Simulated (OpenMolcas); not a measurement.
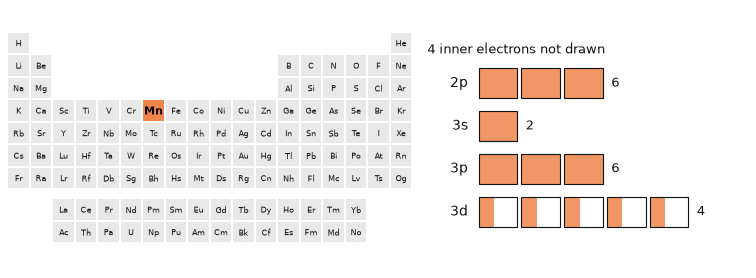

Left, the place of manganese in the periodic table; right, the outer shells of the leading configuration of the lowest level: a box for each of the 2l + 1 orbitals, shaded by the share of the shell that is filled, with the electron count at the right.

# Multiconfigurational calculation: Mn³⁺ (part 1 of 2)

Mn³⁺, among 6 point charges of −1.5 e at 1.69 Å, octahedron (Oh), whose field is part of the energies. Computed at this level: state-averaged CASSCF, active space 4 electrons in the shell 3d, basis ANO-RCC-VTZP, DKH2 scalar Hamiltonian, spin-orbit coupling by RASSI with atomic mean-field integrals (OpenMolcas).

Input:
```
&GATEWAY
Coord
1

Mn 0.0 0.0 0.0
Basis=ANO-RCC-VTZP
Group=XYZ
NoMove
AngMom=0.0 0.0 0.0
AMFI
XField
3 Angstrom 0
1.690000 0.000000 0.000000 -1.500000
0.000000 1.690000 0.000000 -1.500000
0.000000 0.000000 1.690000 -1.500000
&SEWARD
&RASSCF
FileOrb=start.orb
Symmetry=1
Spin=5
nActEl=4 0 0
Inactive=3 6
Ras2=5 0
CIRoot=5 5 1
SDav=5
CIMx=300
Iter=120 100
PrWF=0.3
OrbListing=Nothing
MaxOrb=0
>>> COPY $Project.JobIph JOB001
&RASSCF
FileOrb=start.orb
Symmetry=1
Spin=3
nActEl=4 0 0
Inactive=3 6
Ras2=5 0
CIRoot=45 45 1
SDav=45
CIMx=300
Iter=120 100
PrWF=0.3
OrbListing=Nothing
MaxOrb=0
>>> COPY $Project.JobIph JOB002
&RASSCF
FileOrb=start.orb
Symmetry=1
Spin=1
nActEl=4 0 0
Inactive=3 6
Ras2=5 0
CIRoot=50 50 1
SDav=50
CIMx=300
Iter=120 100
PrWF=0.3
OrbListing=Nothing
MaxOrb=0
>>> COPY $Project.JobIph JOB003
&RASSI
NrOfJobIphs=3 5 45 50
1 2 3 4 5
1 2 3 4 5 6 7 8 9 10 11 12 13 14 15 16 17 18 19 20 21 22 23 24 25 26 27
28 29 30 31 32 33 34 35 36 37 38 39 40 41 42 43 44 45
1 2 3 4 5 6 7 8 9 10 11 12 13 14 15 16 17 18 19 20 21 22 23 24 25 26 27
28 29 30 31 32 33 34 35 36 37 38 39 40 41 42 43 44 45 46 47 48 49 50
IphNames
JOB001
JOB002
JOB003
EJob
SpinOrbit
DIPRint=1.0
SOCoupling=1000.0
Subsets=2
Property=9
'ANGMOM' 1 'ANGMOM' 2 'ANGMOM' 3 'MLTPL  1' 1 'MLTPL  1' 2 'MLTPL  1' 3
'AMFI' 1 'AMFI' 2 'AMFI' 3
SOProperty=3
'ANGMOM' 1 'ANGMOM' 2 'ANGMOM' 3
```

The file start.orb holds starting orbitals from an earlier step. A driver script formed the levels outside the program, from RASSI's spin-orbit matrix and the active-space energies, averaged over the components of each term or state.

Command:
```bash
OMP_NUM_THREADS=1 MOLCAS_MEM=1689 MOLCAS_PROJECT=a pymolcas a.inp > a.log  # once for each step of the input, in one work folder
```

The program's output (extracts):
```
--- SEWARD ---
Basis set label: MN.ANO-RCC...6S5P3D2F1G.

      Electronic valence basis set:
      ------------------
      Associated Effective Charge  25.000000 au
      Associated Actual Charge     25.000000 au
      Nuclear Model: Point charge

      Shell  nPrim  nBasis  Cartesian Spherical Contaminant
         s      21       6        X
         p      15       5        X
         d      10       3                 X
         f       6       2                 X
         g       4       1                 X
                  Relativistic Douglas-Kroll-Hess integrals:
                    - DKH order of Hamiltonian: 2
                    - DKH order of Properties : 0
                  Atomic mean-field integrals
--- RASSCF ---
Wave function specifications:
      -----------------------------

      Number of closed shell electrons          18
      Number of electrons in active shells       4
      Max number of holes in RAS1 space          0
      Max nr of electrons in RAS3 space          0
      Number of inactive orbitals                9
      Number of active orbitals                  5
      Number of secondary orbitals              45
      Spin quantum number                      2.0
      State symmetry                             1
Orbital specifications:
      -----------------------

      Symmetry species                           1   2
                                                ag  au
      Frozen orbitals                            0   0
      Inactive orbitals                          3   6
      Active orbitals                            5   0
      RAS1 orbitals                              0   0
      RAS2 orbitals                              5   0
      RAS3 orbitals                              0   0
      Secondary orbitals                        22  23
      Deleted orbitals                           0   0
      Number of basis functions                 30  29
      Number of CSFs                             5
      Number of root(s) required                 5
      Iter CI   SX   CI       RASSCF       Energy    max ROT     max BLB   max BLB  Level Ln srch  Step   QN
          iter iter root      energy       change     param      element    value   shift minimum  type update
 Nr of preliminary CI iterations:   1
      Total energies have been shifted. Add                -1000.00 au
        1   1   11    0  -163.69655576    0.00E+00  -1.76E-01*   5  11 2 -3.34E-01*  0.22   0.00    SX    NO
        2   1   11    0  -163.85026689   -1.54E-01* -2.85E-02    4  10 2  1.94E-01*  0.47   0.00    SX    NO
        3   1   11    0  -163.86770149   -1.74E-02* -1.46E-02    5  11 2 -5.18E-02*  0.38   0.00    SX    NO
        4   1   10    0  -163.86964054   -1.94E-03*  5.14E-03    4  10 2  2.38E-02*  0.42   0.00    SX    NO
        5   1    9    0  -163.86992531   -2.85E-04* -1.42E-03    6  12 2 -8.01E-03*  0.40   0.73    QN   YES
        6   1    7    0  -163.86997126   -4.60E-05*  6.59E-05    3  11 1 -1.25E-04*  0.41   1.01    QN   YES
        7   1    5    0  -163.86997131   -4.39E-08*  2.08E-05    6  12 2  4.42E-05   0.41   1.33    QN   YES
        8   1    3    0  -163.86997131   -3.14E-09  -1.88E-07    6   9 2 -1.24E-06   0.41   1.00    QN   YES
      Convergence after  8 iterations
        9   1    3    0  -163.86997131   -3.18E-12  -1.88E-07    6   9 2 -2.38E-07   0.41   1.00    QN   YES
      Natural orbitals and occupation numbers for root  1
      sym 1:   1.000000   1.000000   0.000000   1.000000   1.000000
      Natural orbitals and occupation numbers for root  2
      sym 1:   1.000000   1.000000   1.000000   1.000000  -0.000000
      Natural orbitals and occupation numbers for root  3
      sym 1:   1.000000   0.000000   1.000000   1.000000   1.000000
::    RASSCF root number  1 Total energy:  -1163.88564879
::    RASSCF root number  2 Total energy:  -1163.88564879
::    RASSCF root number  3 Total energy:  -1163.85951966
::    RASSCF root number  4 Total energy:  -1163.85951966
::    RASSCF root number  5 Total energy:  -1163.85951966
--- RASSCF ---
Wave function specifications:
      -----------------------------

      Number of closed shell electrons          18
      Number of electrons in active shells       4
      Max number of holes in RAS1 space          0
      Max nr of electrons in RAS3 space          0
      Number of inactive orbitals                9
      Number of active orbitals                  5
      Number of secondary orbitals              45
      Spin quantum number                      1.0
      State symmetry                             1
Orbital specifications:
      -----------------------

      Symmetry species                           1   2
                                                ag  au
      Frozen orbitals                            0   0
      Inactive orbitals                          3   6
      Active orbitals                            5   0
      RAS1 orbitals                              0   0
      RAS2 orbitals                              5   0
      RAS3 orbitals                              0   0
      Secondary orbitals                        22  23
      Deleted orbitals                           0   0
      Number of basis functions                 30  29
      Number of CSFs                            45
      Number of root(s) required                45
      Iter CI   SX   CI       RASSCF       Energy    max ROT     max BLB   max BLB  Level Ln srch  Step   QN
          iter iter root      energy       change     param      element    value   shift minimum  type update
 Nr of preliminary CI iterations:   1
      Total energies have been shifted. Add                -1000.00 au
        1   1    9    0  -163.70667266    0.00E+00  -1.70E-02    4  12 1 -1.72E-02*  0.39   0.00    SX    NO
        2   1   10    0  -163.70782197   -1.15E-03*  1.39E-03    5  10 2 -1.56E-02*  0.38   0.00    SX    NO
        3   1    9    0  -163.70791763   -9.57E-05* -1.48E-03    5  10 2  2.16E-03*  0.38   0.00    SX    NO
        4   1    9    0  -163.70792872   -1.11E-05*  2.36E-04    5  10 2 -1.92E-03*  0.38   0.00    SX    NO
        5   1    8    0  -163.70793021   -1.50E-06*  1.35E-04    5  10 2  4.89E-04*  0.38   0.74    QN   YES
        6   1    7    0  -163.70793047   -2.57E-07*  1.98E-05    5  10 2 -3.08E-05   0.38   1.04    QN   YES
        7   1    5    0  -163.70793047   -3.13E-09  -3.77E-06    5  10 2 -1.11E-05   0.38   1.22    QN   YES
      Convergence after  7 iterations
        8   1    5    0  -163.70793047   -1.32E-10  -3.77E-06    6   9 2  2.34E-07   0.38   1.22    QN   YES
      Natural orbitals and occupation numbers for root  1
      sym 1:   1.782715   0.167633   0.997811   1.001219   0.050621
      Natural orbitals and occupation numbers for root  2
      sym 1:   1.002129   0.050852   0.996648   1.783689   0.166682
      Natural orbitals and occupation numbers for root  3
      sym 1:   1.785643   1.001352   0.051447   0.996943   0.164616
::    RASSCF root number  1 Total energy:  -1163.79487134
::    RASSCF root number  2 Total energy:  -1163.79487134
::    RASSCF root number  3 Total energy:  -1163.79487134
::    RASSCF root number  4 Total energy:  -1163.77696568
::    RASSCF root number  5 Total energy:  -1163.77696568
::    RASSCF root number  6 Total energy:  -1163.77212519
::    RASSCF root number  7 Total energy:  -1163.77212519
::    RASSCF root number  8 Total energy:  -1163.77212519
::    RASSCF root number  9 Total energy:  -1163.76979348
::    RASSCF root number 10 Total energy:  -1163.76979348
::    RASSCF root number 11 Total energy:  -1163.76979348
::    RASSCF root number 12 Total energy:  -1163.76075849
::    RASSCF root number 13 Total energy:  -1163.75374282
::    RASSCF root number 14 Total energy:  -1163.74968177
::    RASSCF root number 15 Total energy:  -1163.74968177
::    RASSCF root number 16 Total energy:  -1163.74968177
::    RASSCF root number 17 Total energy:  -1163.74373663
::    RASSCF root number 18 Total energy:  -1163.74373663
::    RASSCF root number 19 Total energy:  -1163.74373663
::    RASSCF root number 20 Total energy:  -1163.74052189
::    RASSCF root number 21 Total energy:  -1163.74052189
::    RASSCF root number 22 Total energy:  -1163.73472553
::    RASSCF root number 23 Total energy:  -1163.73472553
::    RASSCF root number 24 Total energy:  -1163.73472553
::    RASSCF root number 25 Total energy:  -1163.71906917
::    RASSCF root number 26 Total energy:  -1163.71906917
::    RASSCF root number 27 Total energy:  -1163.71906917
::    RASSCF root number 28 Total energy:  -1163.71772326
::    RASSCF root number 29 Total energy:  -1163.71772326
::    RASSCF root number 30 Total energy:  -1163.71772326
--- RASSCF ---
Wave function specifications:
      -----------------------------

      Number of closed shell electrons          18
      Number of electrons in active shells       4
      Max number of holes in RAS1 space          0
      Max nr of electrons in RAS3 space          0
      Number of inactive orbitals                9
      Number of active orbitals                  5
      Number of secondary orbitals              45
      Spin quantum number                      0.0
      State symmetry                             1
Orbital specifications:
      -----------------------

      Symmetry species                           1   2
                                                ag  au
      Frozen orbitals                            0   0
      Inactive orbitals                          3   6
      Active orbitals                            5   0
      RAS1 orbitals                              0   0
      RAS2 orbitals                              5   0
      RAS3 orbitals                              0   0
      Secondary orbitals                        22  23
      Deleted orbitals                           0   0
      Number of basis functions                 30  29
      Number of CSFs                            50
      Number of root(s) required                50
      Iter CI   SX   CI       RASSCF       Energy    max ROT     max BLB   max BLB  Level Ln srch  Step   QN
          iter iter root      energy       change     param      element    value   shift minimum  type update
 Nr of preliminary CI iterations:   1
      Total energies have been shifted. Add                -1000.00 au
        1   1    8    0  -163.62755072    0.00E+00   8.71E-03    4  12 1 -8.50E-03*  0.38   0.00    SX    NO
        2   1   10    0  -163.62785127   -3.01E-04*  8.38E-04    5  11 2 -7.77E-03*  0.37   0.00    SX    NO
        3   1    9    0  -163.62787722   -2.60E-05*  8.10E-04    5  11 2  1.17E-03*  0.37   0.00    SX    NO
        4   1    8    0  -163.62788034   -3.12E-06*  1.29E-04    5  11 2 -1.00E-03*  0.37   0.00    SX    NO
        5   1    7    0  -163.62788079   -4.44E-07*  7.55E-05    5  11 2  2.74E-04*  0.37   0.73    QN   YES
        6   1    6    0  -163.62788087   -8.18E-08*  1.09E-05    5  11 2 -1.61E-05   0.37   1.04    QN   YES
        7   1    5    0  -163.62788087   -8.46E-10   2.29E-06    5  11 2 -5.70E-06   0.37   1.23    QN   YES
      Convergence after  7 iterations
        8   1    5    0  -163.62788087   -4.05E-11   2.29E-06    5   8 2  1.18E-07   0.37   1.23    QN   YES
      Natural orbitals and occupation numbers for root  1
      sym 1:   1.790480   1.095331   0.086075   0.135805   0.892310
      Natural orbitals and occupation numbers for root  2
      sym 1:   1.080151   0.086432   0.136381   0.905820   1.791216
      Natural orbitals and occupation numbers for root  3
      sym 1:   1.732715   0.987575   0.129997   0.149963   0.999751
::    RASSCF root number  1 Total energy:  -1163.74190294
::    RASSCF root number  2 Total energy:  -1163.74190294
::    RASSCF root number  3 Total energy:  -1163.74190294
::    RASSCF root number  4 Total energy:  -1163.73968939
::    RASSCF root number  5 Total energy:  -1163.73968939
::    RASSCF root number  6 Total energy:  -1163.72405915
::    RASSCF root number  7 Total energy:  -1163.72302702
::    RASSCF root number  8 Total energy:  -1163.72199468
::    RASSCF root number  9 Total energy:  -1163.72199468
::    RASSCF root number 10 Total energy:  -1163.72199468
::    RASSCF root number 11 Total energy:  -1163.71652699
::    RASSCF root number 12 Total energy:  -1163.71652699
::    RASSCF root number 13 Total energy:  -1163.71652699
::    RASSCF root number 14 Total energy:  -1163.69831600
::    RASSCF root number 15 Total energy:  -1163.69831600
::    RASSCF root number 16 Total energy:  -1163.69831600
::    RASSCF root number 17 Total energy:  -1163.69690950
::    RASSCF root number 18 Total energy:  -1163.69690950
::    RASSCF root number 19 Total energy:  -1163.68206618
::    RASSCF root number 20 Total energy:  -1163.67838531
::    RASSCF root number 21 Total energy:  -1163.67838531
::    RASSCF root number 22 Total energy:  -1163.67265963
::    RASSCF root number 23 Total energy:  -1163.67265963
::    RASSCF root number 24 Total energy:  -1163.67265963
::    RASSCF root number 25 Total energy:  -1163.64997078
::    RASSCF root number 26 Total energy:  -1163.64997078
::    RASSCF root number 27 Total energy:  -1163.64997078
::    RASSCF root number 28 Total energy:  -1163.64494377
::    RASSCF root number 29 Total energy:  -1163.63068970
::    RASSCF root number 30 Total energy:  -1163.63068970
```

(Continued in part 2.) Outcome of the run: converged.

Cost: the OpenMolcas run behind this took 21 s of wall time on one thread of Arm Neoverse V2. The host was shared with other jobs, which can slow a run.
